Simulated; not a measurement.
# BSiH₃ (triplet): one geometry, many settings at a displaced geometry (v1)

Aim: run BSiH₃ (triplet) at one geometry under a spread of methods and options, and see what each costs and gives.

Method: the settings change from run to run; program: unnamed code, Gaussian basis.

29 further runs of the same task are left out: 2 for a known fault of the program, 8 that didn't finish, 19 set aside as unsound or not needed.

**1. The system**

The geometry is a PBE0/def2-TZVP stationary point (not a proven minimum) with its atoms shifted at random (size 0.040 Å).

5 atoms, charge 0, spin multiplicity 3.

Atoms are counted from 1 here; the program's logs count them from 0.

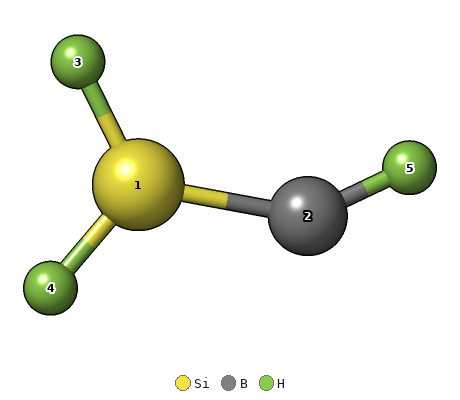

The structure; silicon yellow, boron grey, hydrogen green; atoms are numbered from 1 in the order of the file.

Coordinates:

```xyz
5

Si    0.0028    0.0324    0.5176
B     0.0019   -0.1420   -1.3662
H     0.0499    1.3100    1.2994
H    -0.0529   -1.1792    1.3748
H    -0.0953    0.4881   -2.4424
```

**2. CCSD on ROHF/cc-pVDZ**

File in.yaml:

```yaml
crystal:
  periodic: [false, false, false]
  atoms:
    - {symbol: Si, position_ang: [0.002777, 0.032445, 0.517568]}
    - {symbol: B, position_ang: [0.001943, -0.141989, -1.366183]}
    - {symbol: H, position_ang: [0.049907, 1.310011, 1.299426]}
    - {symbol: H, position_ang: [-0.052869, -1.179228, 1.374802]}
    - {symbol: H, position_ang: [-0.095254, 0.488107, -2.442407]}
basis:
  gaussian: {orbitals: cc-pVDZ}
magnetization: {spin_polarized: false, initial_magnetization: 2}
correlation: {method: ccsd, electrons: all, diis_vectors: 1}
scf: {lower_state_search: off}
```

The run is started by

```
dft run in.yaml --threads 1 --pin off --events-out ev --progress --plain --max-ram 2393MiB
```

Standard output:

```text
Functional definition: HF
  name "HF"
  cite "Fock, Z. Phys. 61, 126 (1930) doi:10.1007/BF01340294"
  parent pbe
  exchange = exact_x
  correlation = 0
these checks for a lower state are left out or cut short: stability, starts, cluster_reference, orbital_swaps, neighbouring_geometries, increment
446 factors; integrals over basis functions are off by at most 1.2e-3 eV
mean field evaluation 1: about -8576.9520 eV, gradient 1.2e1 eV
mean field evaluation 2: about -8576.9893 eV, gradient 1.2e1 eV
mean field evaluation 4: about -8578.0887 eV, gradient 1.2e0 eV
mean field evaluation 8: about -8578.1023 eV, gradient 2.9e-1 eV
mean field -8578.10464884 eV, -315.2395313968 hartree, gradient 2.0e-6 eV, S^2 2.000000; 0 other end points of the search recorded, 0 dependent functions left out
reference -8578.10464884 eV, -315.2395313968 hartree; 12, 10 occupied and 35, 37 virtual orbitals, 446 factors
second order -4.36185326 eV of doubles, -0.05989015 eV of singles
cycle   1  -5.14569324 eV  change   -7.2e-1 eV  update   6.5e-2
cycle   2  -5.40693654 eV  change   -2.6e-1 eV  update   2.4e-2
cycle   3  -5.42252424 eV  change   -1.6e-2 eV  update   7.8e-3
cycle   4  -5.42368370 eV  change   -1.2e-3 eV  update   3.7e-3
cycle   5  -5.42168488 eV  change    2.0e-3 eV  update   1.7e-3
cycle   6  -5.42079942 eV  change    8.9e-4 eV  update   7.5e-4
cycle   7  -5.42017353 eV  change    6.3e-4 eV  update   3.9e-4
cycle   8  -5.42008781 eV  change    8.6e-5 eV  update   2.0e-4
cycle   9  -5.42002280 eV  change    6.5e-5 eV  update   1.3e-4
cycle  10  -5.42001335 eV  change    9.4e-6 eV  update   8.7e-5
cycle  11  -5.42000064 eV  change    1.3e-5 eV  update   5.5e-5
cycle  12  -5.42000685 eV  change   -6.2e-6 eV  update   3.4e-5
cycle  13  -5.42000679 eV  change    5.5e-8 eV  update   2.1e-5
Total energy: -8583.52465564 eV, -315.4387129727 hartree
Checks for a lower state left out: stability, starts, cluster_reference, orbital_swaps, neighbouring_geometries, increment
```

It took 2.5 s on 1 thread of Arm Neoverse V1, shared host.

From the report: correlation -5.4200 eV; T1 0.013; largest double amplitude 0.04.

**3. CCSD/cc-pVDZ**

Changes to in.yaml since step 2:

```diff
@@ -10,4 +10,5 @@
   gaussian: {orbitals: cc-pVDZ}
-magnetization: {spin_polarized: false, initial_magnetization: 2}
-correlation: {method: ccsd, electrons: all, diis_vectors: 1}
-scf: {lower_state_search: off}
+magnetization: {spin_polarized: true, initial_magnetization: 2}
+hamiltonian: {xc: {name: PBE0}}
+correlation: {method: ccsd, electrons: valence}
+output: {forces: true}
```

The command is unchanged.

Standard output:

```text
Functional definition: PBE0
  name "PBE0"
  cite "Adamo & Barone, J. Chem. Phys. 110, 6158 (1999) doi:10.1063/1.478522"
  cite "Perdew, Burke & Ernzerhof, Phys. Rev. Lett. 77, 3865 (1996) doi:10.1103/PhysRevLett.77.3865"
  parent pbe
  parameter a = 0.25
  parameter kappa = 0.804
  parameter beta = 0.06672455060314922
  exchange = (1 - a)*pbe_x(kappa = kappa, mu = beta*pi^2/3) + a*exact_x
  correlation = pbe_c(beta = beta)
446 factors; integrals over basis functions are off by at most 1.2e-3 eV
mean field evaluation 1: about -8593.3909 eV, gradient 1.0e1 eV
mean field evaluation 2: about -8593.4885 eV, gradient 9.8e0 eV
mean field evaluation 4: about -8594.3444 eV, gradient 1.1e0 eV
mean field evaluation 8: about -8594.3615 eV, gradient 3.3e-2 eV
mean field evaluation 16: about -8594.3616 eV, gradient 6.3e-5 eV
mean field -8594.36157035 eV, -315.8369622429 hartree, gradient 5.9e-6 eV, S^2 2.006237; 0 other end points of the search recorded, 0 dependent functions left out
6 core orbitals not correlated: weight in the atoms' cores, before any rotation towards them, 1.000 or more for the frozen orbitals, at most 0.000 for the correlated occupied ones
reference -8577.93815634 eV, -315.2334129100 hartree; 6, 4 occupied and 35, 37 virtual orbitals, 446 factors
second order -4.28673065 eV of doubles, -0.15369033 eV of singles
cycle   1  -5.07995708 eV  change   -6.4e-1 eV  update   5.8e-2
cycle   2  -5.29054017 eV  change   -2.1e-1 eV  update   1.9e-2
cycle   3  -5.30804889 eV  change   -1.8e-2 eV  update   5.7e-3
cycle   4  -5.30913635 eV  change   -1.1e-3 eV  update   2.3e-3
cycle   5  -5.30904941 eV  change    8.7e-5 eV  update   8.3e-4
cycle   6  -5.30903362 eV  change    1.6e-5 eV  update   2.9e-4
cycle   7  -5.30913069 eV  change   -9.7e-5 eV  update   1.2e-4
cycle   8  -5.30915351 eV  change   -2.3e-5 eV  update   4.9e-5
cycle   9  -5.30914562 eV  change    7.9e-6 eV  update   2.0e-5
cycle  10  -5.30914617 eV  change   -5.5e-7 eV  update   9.1e-6
cycle  11  -5.30914660 eV  change   -4.3e-7 eV  update   4.8e-6
cycle  12  -5.30914655 eV  change    5.0e-8 eV  update   2.6e-6
cycle  13  -5.30914568 eV  change    8.7e-7 eV  update   1.5e-6
cycle  14  -5.30914516 eV  change    5.2e-7 eV  update   7.2e-7
the calculation of the forces begins
Total energy: -8583.24730150 eV, -315.4285203960 hartree
Atom 0 at     0.002777     0.032445     0.517568 Å, force     0.038767     0.204974     0.201849 eV/Å
Atom 1 at     0.001943    -0.141989    -1.366183 Å, force    -0.260421     0.352927    -1.420860 eV/Å
Atom 2 at     0.049907     1.310011     1.299426 Å, force    -0.033496    -0.146764     0.087857 eV/Å
Atom 3 at    -0.052869    -1.179228     1.374802 Å, force     0.049955     0.059222     0.127191 eV/Å
Atom 4 at    -0.095254     0.488107    -2.442407 Å, force     0.205196    -0.470359     1.003962 eV/Å
Dipole moment:     0.007911     0.080639     0.261720 e Å
```

Wall time 4.9 s (1 thread of Arm Neoverse V1, shared host).

From the report: ⟨S²⟩ of the determinant 2.006 (pure triplet: 2.00); correlation -5.3091 eV; T1 0.014; largest double amplitude 0.04. The orbitals are Kohn-Sham ones, so correlation energy and T1 don't compare with those on Hartree-Fock orbitals.

**4. CCSDT/6-31G**

Changes to in.yaml since step 3:

```diff
@@ -9,6 +9,6 @@
 basis:
-  gaussian: {orbitals: cc-pVDZ}
-magnetization: {spin_polarized: true, initial_magnetization: 2}
-hamiltonian: {xc: {name: PBE0}}
-correlation: {method: ccsd, electrons: valence}
+  gaussian: {orbitals: 6-31G}
+magnetization: {spin_polarized: false, initial_magnetization: 2}
+hamiltonian: {xc: {name: PBE}}
+correlation: {method: ccsdt, electrons: outside_noble_gas}
 output: {forces: true}
```

Launched as before.

Standard output:

```text
Functional definition: PBE
  name "PBE"
  cite "Perdew, Burke & Ernzerhof, Phys. Rev. Lett. 77, 3865 (1996) doi:10.1103/PhysRevLett.77.3865"
  parent pbe
  parameter kappa = 0.804
  parameter beta = 0.06672455060314922
  exchange = pbe_x(kappa = kappa, mu = beta*pi^2/3)
  correlation = pbe_c(beta = beta)
620 factors; integrals over basis functions are off by at most 1.0e-7 eV
mean field evaluation 1: about -8590.9975 eV, gradient 1.4e1 eV
mean field evaluation 2: about -8590.9853 eV, gradient 1.4e1 eV
mean field evaluation 4: about -8591.9664 eV, gradient 3.4e0 eV
mean field evaluation 8: about -8592.0429 eV, gradient 2.8e-2 eV
mean field evaluation 16: about -8589.3982 eV, gradient 1.0e1 eV
mean field -8592.04290788 eV, -315.7517529687 hartree, gradient 6.6e-6 eV, S^2 2.000000; 0 other end points of the search recorded, 0 dependent functions left out
6 core orbitals not correlated: weight in the atoms' cores, before any rotation towards them, 1.000 or more for the frozen orbitals, at most 0.000 for the correlated occupied ones
reference -8575.97760850 eV, -315.1613641058 hartree; 6, 4 occupied and 16, 18 virtual orbitals, 620 factors
second order -2.45475775 eV of doubles, -0.23090523 eV of singles
cycle   1  -3.14326241 eV  change   -4.6e-1 eV  update   6.3e-2
cycle   2  -3.40964264 eV  change   -2.7e-1 eV  update   2.8e-2
cycle   3  -3.45836688 eV  change   -4.9e-2 eV  update   1.1e-2
cycle   4  -3.46371362 eV  change   -5.3e-3 eV  update   4.3e-3
cycle   5  -3.46529885 eV  change   -1.6e-3 eV  update   1.6e-3
cycle   6  -3.46502186 eV  change    2.8e-4 eV  update   6.9e-4
cycle   7  -3.46512682 eV  change   -1.0e-4 eV  update   2.4e-4
cycle   8  -3.46524234 eV  change   -1.2e-4 eV  update   1.1e-4
cycle   9  -3.46524363 eV  change   -1.3e-6 eV  update   4.4e-5
cycle  10  -3.46521884 eV  change    2.5e-5 eV  update   1.9e-5
cycle  11  -3.46522179 eV  change   -2.9e-6 eV  update   8.4e-6
cycle  12  -3.46522196 eV  change   -1.7e-7 eV  update   4.3e-6
cycle  13  -3.46522504 eV  change   -3.1e-6 eV  update   2.0e-6
cycle  14  -3.46522584 eV  change   -8.0e-7 eV  update   9.8e-7
the calculation of the forces begins
Total energy: -8579.44283434 eV, -315.2887088067 hartree
Atom 0 at     0.002777     0.032445     0.517568 Å, force     0.040358     0.329761     0.330943 eV/Å
Atom 1 at     0.001943    -0.141989    -1.366183 Å, force    -0.236854     0.120899    -2.103512 eV/Å
Atom 2 at     0.049907     1.310011     1.299426 Å, force    -0.020281     0.265294     0.340268 eV/Å
Atom 3 at    -0.052869    -1.179228     1.374802 Å, force     0.027474    -0.335353     0.381155 eV/Å
Atom 4 at    -0.095254     0.488107    -2.442407 Å, force     0.189303    -0.380600     1.051145 eV/Å
Dipole moment:     0.009777     0.063939     0.220343 e Å
```

Run time: 11 s. Hardware: 1 thread of Arm Neoverse V1, shared host.

From the report: correlation -3.4652 eV; T1 0.024; largest double amplitude 0.04. The orbitals are Kohn-Sham ones, so correlation energy and T1 don't compare with those on Hartree-Fock orbitals.

**5. CCSD(T)/cc-pVDZ**

Changes to in.yaml since step 4:

```diff
@@ -9,6 +9,6 @@
 basis:
-  gaussian: {orbitals: 6-31G}
+  gaussian: {orbitals: cc-pVDZ}
 magnetization: {spin_polarized: false, initial_magnetization: 2}
-hamiltonian: {xc: {name: PBE}}
-correlation: {method: ccsdt, electrons: outside_noble_gas}
+hamiltonian: {xc: {name: B3LYP}}
+correlation: {method: ccsd_t, electrons: valence}
 output: {forces: true}
```

Launched as before.

Standard output:

```text
Functional definition: B3LYP
  name "B3LYP"
  cite "Stephens, Devlin, Chabalowski & Frisch, J. Phys. Chem. 98, 11623 (1994) doi:10.1021/j100096a001"
  cite "Becke, Phys. Rev. A 38, 3098 (1988) doi:10.1103/PhysRevA.38.3098"
  cite "Lee, Yang & Parr, Phys. Rev. B 37, 785 (1988) doi:10.1103/PhysRevB.37.785"
  cite "Vosko, Wilk & Nusair, Can. J. Phys. 58, 1200 (1980) doi:10.1139/p80-159"
  parameter a0 = 0.2
  parameter ax = 0.72
  parameter ac = 0.81
  exchange = (1 - a0 - ax)*slater_x + ax*b88_x + a0*exact_x
  correlation = (1 - ac)*vwn_rpa_c + ac*lyp_c
446 factors; integrals over basis functions are off by at most 1.2e-3 eV
mean field evaluation 1: about -8598.1809 eV, gradient 1.5e1 eV
mean field evaluation 2: about -8598.2656 eV, gradient 1.4e1 eV
mean field evaluation 4: about -8599.3338 eV, gradient 2.2e0 eV
mean field evaluation 8: about -8599.3705 eV, gradient 1.6e-1 eV
mean field evaluation 16: about -8599.3707 eV, gradient 5.8e-5 eV
mean field -8599.37068039 eV, -316.0210436414 hartree, gradient 7.1e-6 eV, S^2 2.000000; 0 other end points of the search recorded, 0 dependent functions left out
mean field evaluation 32: about -8578.2104 eV, gradient 1.9e-4 eV
6 core orbitals not correlated: weight in the atoms' cores, before any rotation towards them, 1.000 or more for the frozen orbitals, at most 0.000 for the correlated occupied ones
reference -8577.81858155 eV, -315.2290186175 hartree; 6, 4 occupied and 35, 37 virtual orbitals, 446 factors
second order -4.32684022 eV of doubles, -0.21661584 eV of singles
cycle   1  -5.18555809 eV  change   -6.4e-1 eV  update   5.8e-2
cycle   2  -5.39389702 eV  change   -2.1e-1 eV  update   1.9e-2
cycle   3  -5.41189548 eV  change   -1.8e-2 eV  update   5.5e-3
cycle   4  -5.41293051 eV  change   -1.0e-3 eV  update   2.2e-3
cycle   5  -5.41271583 eV  change    2.1e-4 eV  update   7.8e-4
cycle   6  -5.41265849 eV  change    5.7e-5 eV  update   3.0e-4
cycle   7  -5.41275778 eV  change   -9.9e-5 eV  update   1.3e-4
cycle   8  -5.41277806 eV  change   -2.0e-5 eV  update   4.8e-5
cycle   9  -5.41277037 eV  change    7.7e-6 eV  update   2.0e-5
cycle  10  -5.41277081 eV  change   -4.4e-7 eV  update   1.0e-5
cycle  11  -5.41277155 eV  change   -7.4e-7 eV  update   6.2e-6
cycle  12  -5.41277138 eV  change    1.7e-7 eV  update   3.4e-6
cycle  13  -5.41277013 eV  change    1.2e-6 eV  update   1.7e-6
cycle  14  -5.41276964 eV  change    4.9e-7 eV  update   7.2e-7
perturbative correction -0.15191514 eV, -0.0055827784 hartree
the calculation of the forces begins
Total energy: -8583.38326633 eV, -315.4335170114 hartree
Atom 0 at     0.002777     0.032445     0.517568 Å, force     0.039744     0.204245     0.204656 eV/Å
Atom 1 at     0.001943    -0.141989    -1.366183 Å, force    -0.254827     0.326166    -1.440070 eV/Å
Atom 2 at     0.049907     1.310011     1.299426 Å, force    -0.032400    -0.114500     0.117889 eV/Å
Atom 3 at    -0.052869    -1.179228     1.374802 Å, force     0.047512     0.035478     0.149007 eV/Å
Atom 4 at    -0.095254     0.488107    -2.442407 Å, force     0.199970    -0.451389     0.968518 eV/Å
Dipole moment:     0.007661     0.080238     0.263719 e Å
```

Wall time 6 s (1 thread of Arm Neoverse V1, shared host).

From the report: correlation -5.5647 eV; T1 0.018; largest double amplitude 0.04. The orbitals are Kohn-Sham ones, so correlation energy and T1 don't compare with those on Hartree-Fock orbitals.

[end of part 1 of 2]
